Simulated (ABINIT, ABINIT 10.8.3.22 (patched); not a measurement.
## BN (Qingsongite): making up for missing bands

Aim: few bands, with and without a completion of the sum over empty states, for BN (Qingsongite).

Main program and level: ABINIT 10.8.3.22 (patched build); PBE and many-body steps on it, plane waves.

### Step 1. Starting point

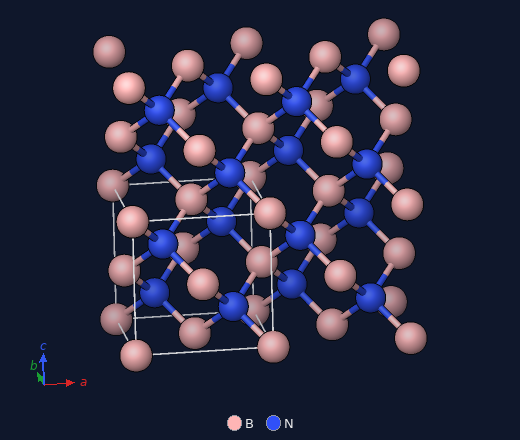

The starting structure, seen slightly off an axis (boron pink, nitrogen blue). 2×1×2 cells are drawn. This picture shows the conventional cell, with its axes. Bonds to atoms that aren't drawn are left out. Some periodic images of atoms are drawn too.

The cell and positions come from the Crystallography Open Database and are kept as given unless a step says otherwise.

### Step 2. Empty states on the mesh, 6×6×6 mesh, 43 bands

This step: ABINIT 10.8.3.22 (patched build); DFT, PBE, plane waves, norm-conserving pseudopotentials.

The sums over transitions need many empty states on a uniform mesh; this step solves for them.

Input file run.abi:

```
acell 3*1.0 Angstrom
rprim 
  -0.000000000000 1.807500000000 1.807500000000
  1.807500000000 0.000000000000 1.807500000000
  1.807500000000 1.807500000000 -0.000000000000
ntypat 2
znucl 5 7
natom 2
typat 1 2
xred 
  0.000000000000 0.000000000000 0.000000000000
  0.250000000000 0.250000000000 0.250000000000
pp_dirpath "pseudos"
pseudos "B.upf, N.upf"
ecut 36
ngkpt 6 6 6
nshiftk 1
shiftk 0 0 0
kptopt 1
chksymbreak 0
iscf -2
irdden 1
istwfk *1
nband 43
nbdbuf 4
tolwfr 1e-09
nstep 60
prtvol 0
indata_prefix "in"
outdata_prefix "out"
tmpdata_prefix "tmp"
```

Run with:

```bash
> abinit run.abi > log
```

Numbers of over 12 decimals in the logs are rounded to 6 here.

The program printed:

```text
.Version 10.8.3.22 of ABINIT. v10.8.2 released Aug 2026.

 Symmetries : space group F-4 3 m (#216); Bravais cF (face-center cubic)
[... echo of the input left out ...]
== DATASET  1 ==================================================================
-   mpi_nproc: 1, omp_nthreads: -1 (-1 if OMP is not activated)

--- !DatasetInfo
iteration_state: {dtset: 1, }
dimensions: {natom: 2, nkpt: 16, mband: 43, nsppol: 1, nspinor: 1, nspden: 1, mpw: 869, }
cutoff_energies: {ecut:  36.0, pawecutdg:  -1.0, }
[...]
3.04139    3.04139    3.20339    3.20339    3.20339    3.44987    3.94319    3.94319
   3.94319    4.12956    4.12956    4.15036    4.15036    4.15036    4.20383    4.20383
   4.29423    4.29432    4.29438
 prteigrs : prtvol=0 or 1, do not print more k-points.

== END DATASET(S) ==============================================================
================================================================================

 -outvars: echo values of variables after computation  --------
            nband          43
             nkpt          16
          spgroup         216
 [... the other variables as echoed above ...]

 Calculation completed.
```

Wall time 19 s (1 MPI rank of Arm Neoverse N1, shared host); peak memory 0.06 GiB.

Numbers from this step:

* gap: 4.535 eV
* k of the valence top: 0, 0, 0
* k of the conduction bottom: 0.5, 0.5, 0
* least direct gap: 8.878 eV
* k points computed: 16
* lowest point of the top converged band, above the valence top: 98.9300 eV

On this mesh the gap is 4.535 eV.

The density comes from a self-consistent run that is not shown.

### Step 3. Screening, 6×6×6 mesh, 39 bands, screening to 152.4 eV

The RPA dielectric matrix is built and inverted for each q.

This step: RPA screening on PBE, plane waves, norm-conserving pseudopotentials.

Changes to run.abi since step 2:

```diff
@@ -20,10 +20,11 @@
 chksymbreak 0
-iscf -2
-irdden 1
 istwfk *1
-nband 43
-nbdbuf 4
-tolwfr 1e-09
-nstep 60
-prtvol 0
+occopt 1
+irdwfk 1
+optdriver 3
+nband 39
+ecuteps 5.6
+inclvkb 2
+awtr 1
+symchi 1
 indata_prefix "in"
```

Run with:

```bash
> abinit run.abi > log
```

The program printed:

```text
.Version 10.8.3.22 of ABINIT. v10.8.2 released Aug 2026.

 Symmetries : space group F-4 3 m (#216); Bravais cF (face-center cubic)
[... echo of the input left out ...]
== DATASET  1 ==================================================================
-   mpi_nproc: 1, omp_nthreads: -1 (-1 if OMP is not activated)

--- !DatasetInfo
iteration_state: {dtset: 1, }
dimensions: {natom: 2, nkpt: 16, mband: 39, nsppol: 1, nspinor: 1, nspden: 1, mpw: 869, }
cutoff_energies: {ecut:  36.0, pawecutdg:  -1.0, }
electrons: {nelect:   8.00000000E+00, charge:   0.00000000E+00, occopt:   1.00000000E+00, tsmear:   1.00000000E-02, }

 SCREENING: Calculation of the susceptibility and dielectric matrices

 Based on a program developped by R.W. Godby, V. Olevano, G. Onida, and L. Reining.
 Incorporated in ABINIT by V. Olevano, G.-M. Rignanese, and M. Torrent.
.Using double precision arithmetic ; gwpc =  8

[... cell and pseudopotentials left out ...]
--------------------------------------------------------------------------------

 ==== K-mesh for the wavefunctions ====
 Number of points in the irreducible wedge :    16
[... list of points left out ...]
 Together with 24 symmetry operations and time-reversal symmetry
 yields   216 points in the full Brillouin Zone.

 ==== Q-mesh for the screening function ====
 Number of points in the irreducible wedge :    16
[... list of points left out ...]
 Together with 24 symmetry operations and time-reversal symmetry
 yields   216 points in the full Brillouin Zone.

 setmesh: FFT mesh size selected  =    18x   18x   18
          total number of points  =         5832

 vcoul_init : cutoff-mode = AUXILIARY_FUNCTION
 q-points for optical limit:   1
     1)      0.000010    0.000020    0.000030

- screening: taking advantage of time-reversal symmetry
- Maximum band index for partially occupied states nbvw = 4
- Remaining bands to be divided among processors   nbcw = 35
- Number of bands treated by each node ~35

 Number of electrons calculated from density =    8.0000; Expected =    8.0000
 average of density, n =  0.100376
 r_s =    1.3348
 omega_plasma =   30.5612 [eV]

 calculating chi0 at frequencies [eV] :
  1    0.000000E+00    0.000000E+00
  2    0.000000E+00    3.056116E+01

--------------------------------------------------------------------------------
  q-point number  1        q = ( 0.000000, 0.000000, 0.000000) [r.l.u.]
--------------------------------------------------------------------------------
[... chi0 elements left out ...]
 For q-point:  0.000010 0.000020 0.000030
  dielectric constant =   4.3966
  dielectric constant without local fields =   4.7415

  Average fulfillment of the sum rule on Im[epsilon] for q-point    1 :     75.07  [%]
[... wings left out ...]
  q-point number  2        q = ( 0.166667, 0.000000, 0.000000) [r.l.u.]
--------------------------------------------------------------------------------
[... chi0 elements left out ...]
  Average fulfillment of the sum rule on Im[epsilon] for q-point    2 :     92.29  [%]

 [... 14 further q-points ...]
```

The job ended after 29 s (1 MPI rank; peak memory 0.12 GiB).

Numbers from this step:

| Quantity | Value |
| --- | --- |
| ε∞ with local fields, on this mesh, along the program's q direction | 4.397 |
| the same without local fields | 4.742 |
| plasma frequency | 30.56 eV |
| plane waves in the screening matrix | 59 |

Local fields lower ε∞ by 7 %. On a Γ-centred mesh this coarse the value itself is usually too large, while a short band sum pulls it down.

### Step 4. 39 bands

The self-energy is evaluated for the states that the input lists, and the levels follow from it, in one-shot runs by the linearised quasiparticle equation.

This step: G0W0 on PBE, plane waves, norm-conserving pseudopotentials.

Changes to run.abi since step 3:

```diff
@@ -23,8 +23,17 @@
 irdwfk 1
-optdriver 3
+optdriver 4
 nband 39
+gwcalctyp 0
+ecutsigx 36
+symsigma 1
+nkptgw 2
+kptgw 
+  0.0000000000 0.0000000000 0.0000000000
+  0.5000000000 0.5000000000 0.0000000000
+bdgw 
+  2 7
+  3 6
 ecuteps 5.6
-inclvkb 2
-awtr 1
-symchi 1
+irdscr 1
+ppmodel 1
 indata_prefix "in"
```

Run with:

```bash
> abinit run.abi > log
```

The program printed:

```text
.Version 10.8.3.22 of ABINIT. v10.8.2 released Aug 2026.

 Symmetries : space group F-4 3 m (#216); Bravais cF (face-center cubic)
[... echo of the input left out ...]
== DATASET  1 ==================================================================
-   mpi_nproc: 1, omp_nthreads: -1 (-1 if OMP is not activated)

--- !DatasetInfo
iteration_state: {dtset: 1, }
dimensions: {natom: 2, nkpt: 16, mband: 39, nsppol: 1, nspinor: 1, nspden: 1, mpw: 869, }
cutoff_energies: {ecut:  36.0, pawecutdg:  -1.0, }
electrons: {nelect:   8.00000000E+00, charge:   0.00000000E+00, occopt:   1.00000000E+00, tsmear:   1.00000000E-02, }

 SIGMA: Calculation of the GW corrections

 Based on a program developped by R.W. Godby, V. Olevano, G. Onida, and L. Reining.
 Incorporated in ABINIT by V. Olevano, G.-M. Rignanese, and M. Torrent.
.Using double precision arithmetic ; gwpc =  8

[... cell and pseudopotentials left out ...]
--------------------------------------------------------------------------------

 ==== K-mesh for the wavefunctions ====
 Number of points in the irreducible wedge :    16
[... list of points left out ...]
 Together with 24 symmetry operations and time-reversal symmetry
 yields   216 points in the full Brillouin Zone.

 ==== Q-mesh for screening function ====
 Number of points in the irreducible wedge :    16
[... list of points left out ...]
 Together with 24 symmetry operations and time-reversal symmetry
 yields   216 points in the full Brillouin Zone.

 vcoul_init : cutoff-mode = AUXILIARY_FUNCTION
 q-points for optical limit:   1
     1)      0.000010    0.000020    0.000030
 setmesh: FFT mesh size selected  =    25x   25x   25
          total number of points  =        15625

 Number of electrons calculated from density =    8.0000; Expected =    8.0000
 average of density, n =  0.100376
 r_s =    1.3348
 omega_plasma =   30.5612 [eV]

 === KS Band Gaps ===
  >>>> For spin  1
   Minimum direct gap =   8.8782 [eV], located at k-point      :   0.0000  0.0000  0.0000
   Fundamental gap    =   4.5349 [eV], Top of valence bands at :   0.0000  0.0000  0.0000
                                       Bottom of conduction at :   0.5000  0.5000  0.0000
 SIGMA fundamental parameters:
 PLASMON POLE MODEL  1
 number of plane-waves for SigmaX                  869
 number of plane-waves for SigmaC and W             59
 number of plane-waves for wavefunctions           869
 number of bands                                    39
 number of independent spin polarizations            1
 number of spinorial components                      1
 number of k-points in IBZ                          16
 number of q-points in IBZ                          16
 number of symmetry operations                      24
 number of k-points in BZ                          216
 number of q-points in BZ                          216
 number of frequencies for dSigma/dE                 9
 frequency step for dSigma/dE [eV]                0.25
 number of omega for Sigma on real axis              0
 max omega for Sigma on real axis  [eV]           0.00
 zcut for avoiding poles [eV]                     0.10

 EPSILON^-1 parameters (SCR file):
 dimension of the eps^-1 matrix on file             59
 dimension of the eps^-1 matrix used                59
 number of plane-waves for wavefunctions           869
 number of bands                                    39
 number of q-points in IBZ                          16
 number of frequencies                               2
 number of real frequencies                          1
 number of imag frequencies                          1

 matrix elements of self-energy operator (all in [eV])

 Perturbative Calculation

--- !SelfEnergy_ee
iteration_state: {dtset: 1, }
kpoint     : [   0.000,    0.000,    0.000, ]
spin       : 1
KS_gap     :    8.878
QP_gap     :   10.862
Delta_QP_KS:    1.984
data: !SigmaeeData |
     Band     E0 <VxcDFT>   SigX SigC(E0)      Z dSigC/dE  Sig(E)    E-E0       E
        2   8.220 -18.521 -22.105   2.840   0.829  -0.206 -19.138  -0.618   7.603
        3   8.220 -18.521 -22.105   2.840   0.829  -0.206 -19.138  -0.618   7.603
        4   8.220 -18.521 -22.105   2.840   0.829  -0.206 -19.138  -0.618   7.603
        5  17.099 -13.778  -7.120  -5.037   0.843  -0.186 -12.411   1.366  18.465
        6  17.099 -13.778  -7.120  -5.037   0.843  -0.186 -12.411   1.366  18.465
        7  17.099 -13.778  -7.120  -5.037   0.843  -0.186 -12.411   1.366  18.465

--- !SelfEnergy_ee
iteration_state: {dtset: 1, }
kpoint     : [   0.500,    0.500,    0.000, ]
spin       : 1
KS_gap     :    9.442
QP_gap     :   11.348
Delta_QP_KS:    1.906
data: !SigmaeeData |
     Band     E0 <VxcDFT>   SigX SigC(E0)      Z dSigC/dE  Sig(E)    E-E0       E
        3   3.313 -16.496 -21.664   3.760   0.819  -0.221 -17.649  -1.153   2.160
        4   3.313 -16.496 -21.664   3.760   0.819  -0.221 -17.649  -1.153   2.160
        5  12.755 -12.569  -7.356  -4.332   0.855  -0.170 -11.816   0.753  13.508
        6  17.562 -12.695  -6.758  -4.893   0.851  -0.175 -11.807   0.888  18.450

== END DATASET(S) ==============================================================
================================================================================

 -outvars: echo values of variables after computation  --------
           etotal      0.0000000000E+00
            nband          39
             nkpt          16
          spgroup         216
 [... the other variables as echoed above ...]

 Calculation completed.
```

Wall time 6 s (1 MPI rank); peak memory 0.12 GiB.

Numbers from this step:

```yaml
g0w0_gap_on_the_points_computed: 5.905 eV
starting_gap_on_the_mesh: 4.535 eV
k_of_the_valence_top: 0, 0, 0
k_of_the_conduction_bottom: 0.5, 0.5, 0
z_at_the_valence_top: 0.829
z_at_the_conduction_bottom: 0.855
least_direct_g0w0_gap_on_the_computed_points: 10.86 eV
```

The gap on the mesh goes from 4.54 eV to 5.90 eV, a correction of +1.37 eV.

### Step 5. Screening, 6×6×6 mesh, 12 bands, screening to 152.4 eV

This step: RPA screening on PBE, plane waves, norm-conserving pseudopotentials.

Changes to run.abi since step 4:

```diff
@@ -23,17 +23,8 @@
 irdwfk 1
-optdriver 4
-nband 39
-gwcalctyp 0
-ecutsigx 36
-symsigma 1
-nkptgw 2
-kptgw 
-  0.0000000000 0.0000000000 0.0000000000
-  0.5000000000 0.5000000000 0.0000000000
-bdgw 
-  2 7
-  3 6
+optdriver 3
+nband 12
 ecuteps 5.6
-irdscr 1
-ppmodel 1
+inclvkb 2
+awtr 1
+symchi 1
 indata_prefix "in"
```

Run with:

```bash
> abinit run.abi > log
```

The program printed:

```text
.Version 10.8.3.22 of ABINIT. v10.8.2 released Aug 2026.

 Symmetries : space group F-4 3 m (#216); Bravais cF (face-center cubic)
[... echo of the input left out ...]
== DATASET  1 ==================================================================
-   mpi_nproc: 1, omp_nthreads: -1 (-1 if OMP is not activated)

--- !DatasetInfo
iteration_state: {dtset: 1, }
dimensions: {natom: 2, nkpt: 16, mband: 12, nsppol: 1, nspinor: 1, nspden: 1, mpw: 869, }
cutoff_energies: {ecut:  36.0, pawecutdg:  -1.0, }
electrons: {nelect:   8.00000000E+00, charge:   0.00000000E+00, occopt:   1.00000000E+00, tsmear:   1.00000000E-02, }

 SCREENING: Calculation of the susceptibility and dielectric matrices

 Based on a program developped by R.W. Godby, V. Olevano, G. Onida, and L. Reining.
 Incorporated in ABINIT by V. Olevano, G.-M. Rignanese, and M. Torrent.
.Using double precision arithmetic ; gwpc =  8

[... cell and pseudopotentials left out ...]
--------------------------------------------------------------------------------

 ==== K-mesh for the wavefunctions ====
 Number of points in the irreducible wedge :    16
[... list of points left out ...]
 Together with 24 symmetry operations and time-reversal symmetry
 yields   216 points in the full Brillouin Zone.

 ==== Q-mesh for the screening function ====
 Number of points in the irreducible wedge :    16
[... list of points left out ...]
 Together with 24 symmetry operations and time-reversal symmetry
 yields   216 points in the full Brillouin Zone.

 setmesh: FFT mesh size selected  =    18x   18x   18
          total number of points  =         5832

 vcoul_init : cutoff-mode = AUXILIARY_FUNCTION
 q-points for optical limit:   1
     1)      0.000010    0.000020    0.000030

- screening: taking advantage of time-reversal symmetry
- Maximum band index for partially occupied states nbvw = 4
- Remaining bands to be divided among processors   nbcw = 8
- Number of bands treated by each node ~8

 Number of electrons calculated from density =    8.0000; Expected =    8.0000
 average of density, n =  0.100376
 r_s =    1.3348
 omega_plasma =   30.5612 [eV]

 calculating chi0 at frequencies [eV] :
  1    0.000000E+00    0.000000E+00
  2    0.000000E+00    3.056116E+01

--------------------------------------------------------------------------------
  q-point number  1        q = ( 0.000000, 0.000000, 0.000000) [r.l.u.]
--------------------------------------------------------------------------------
[... chi0 elements left out ...]
 For q-point:  0.000010 0.000020 0.000030
  dielectric constant =   4.3730
  dielectric constant without local fields =   4.6975

  Average fulfillment of the sum rule on Im[epsilon] for q-point    1 :     18.99  [%]
[... wings left out ...]
  q-point number  2        q = ( 0.166667, 0.000000, 0.000000) [r.l.u.]
--------------------------------------------------------------------------------
[... chi0 elements left out ...]
  Average fulfillment of the sum rule on Im[epsilon] for q-point    2 :     71.90  [%]

 [... 14 further q-points ...]
```

It took 8.7 s on 1 MPI rank; peak memory 0.09 GiB.

Numbers from this step:

- ε∞ with local fields, on this mesh, along the program's q direction: 4.373
- the same without local fields: 4.697
- plasma frequency: 30.56 eV
- plane waves in the screening matrix: 59

(Continued in part 2 of 2.)

[Paths, hosts, dates, memory and timing lines, banners, echoed tables and standing remarks are left out of the program output.]

[Logs are printed without paths, hosts, clocks, repeated set-up lines and the standing remarks that a program may print on its own settings, such as how far it seeks lower states.]

[Runs of the session that timed out or met a known fault of the program may be left out.]

[Hosts, paths, dates, database ids (printed as entryN), source tags and the programs' standing remarks are cut or masked in the printed files.]

[G0W0 gaps are taken among the corrected bands and points alone; a level outside them can change the order at an edge.]

[Where the unnamed code stands beside ABINIT at settings called matched, ABINIT's density can come from a denser mesh and the files from another edition; pairs whose starting gaps differed by over 0.03 eV were left out, so agreement reads better than it is.]
